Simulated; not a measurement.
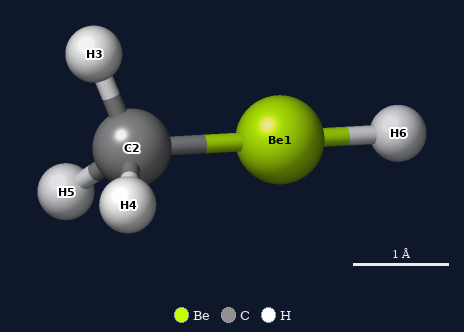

**Figure 1.** The structure as given in the input (ball-and-stick view, seen at a tilt; atoms are numbered from 1 in the order of the input). Sticks mark near contacts. Bond lengths as drawn: Be–C 1.68 Å, Be–H 1.34 Å and C–H 1.10 Å.

## Single-point calculation of CH4Be

The run: single-point calculation of CH4Be. Method and program: RKS PBE0-D4/def2-TZVP.

The geometry comes from this level: PBE0-D4/def2-TZVP.

Input:
```yaml
crystal:
  periodic: [false, false, false]
  atoms:
    - {symbol: Be, position_ang: [-0.006264, 0.003466, -1.098431]}
    - {symbol: C, position_ang: [0.002734, -0.001056, 0.576726]}
    - {symbol: H, position_ang: [-0.440409, 0.911054, 0.992577]}
    - {symbol: H, position_ang: [1.019443, -0.073538, 0.979862]}
    - {symbol: H, position_ang: [-0.563079, -0.845572, 0.986682]}
    - {symbol: H, position_ang: [-0.012426, 0.005637, -2.437426]}
basis:
  gaussian: {orbitals: def2-TZVP, initial_orbitals: start.molden}
hamiltonian: {xc: pbe0, dispersion: d4}
output: {orbitals: {seedname: orbitals}}
```

Command:
```bash
dft run in.yaml --threads 4 --pin off --events-out ev --progress --plain --max-ram 3916MiB
```

Log:
```
Functional definition: PBE0
  name "PBE0"
  cite "Adamo & Barone, J. Chem. Phys. 110, 6158 (1999) doi:10.1063/1.478522"
  cite "Perdew, Burke & Ernzerhof, Phys. Rev. Lett. 77, 3865 (1996) doi:10.1103/PhysRevLett.77.3865"
  parent pbe
  parameter a = 0.25
  parameter kappa = 0.804
  parameter beta = 0.06672455060314922
  exchange = (1 - a)*pbe_x(kappa = kappa, mu = beta*pi^2/3) + a*exact_x
  correlation = pbe_c(beta = beta)
497 factors; their error is unknown
mean field evaluation 1: about -1501.3228 eV, gradient 1.9e-1 eV
mean field evaluation 2: about -1501.3171 eV, gradient 4.0e-5 eV
mean field evaluation 4: about -1493.7250 eV, gradient 5.3e1 eV
mean field evaluation 8: about -1501.3170 eV, gradient 2.0e-1 eV
mean field -1501.31708871 eV, -55.1723853807 hartree, gradient 4.0e-5 eV, S^2 0.000000; 1 other end points of the search recorded, 0 dependent functions left out
reference -1501.31712214 eV, -55.1723866092 hartree; 7, 7 occupied and 67, 67 virtual orbitals, 497 factors
Total energy: -1501.36108509 eV, -55.1740022179 hartree
```

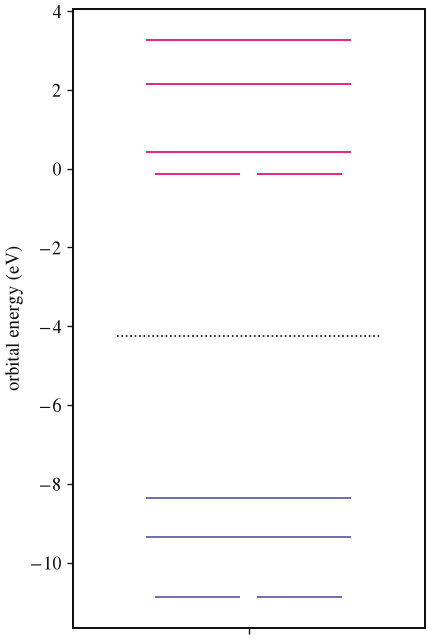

**Figure 2.** Orbital energies near the frontier; the dotted line parts filled from empty levels, and levels within 0.02 eV of each other stand side by side. Highest filled −8.37 eV, lowest empty −0.13 eV, 8.24 eV apart.

Results in brief:

```tsv
quantity	value
outcome	converged
total energy	−1501.3611 eV
mean-field energy	−1501.3171 eV
dispersion energy	−0.0440 eV
SCF solution under orbital rotations	stable
HOMO	−8.37 eV
LUMO	−0.13 eV
hardware	4 threads of AMD EPYC, 23 GiB of memory available, shared host
peak memory	0.12 GiB
```

The PBE0-D4/def2-TZVP single point behind this (6 atoms in its input) took 0.3 s of wall time on 4 threads of AMD EPYC 7B13. The machine was shared with other jobs. The program was a development build.
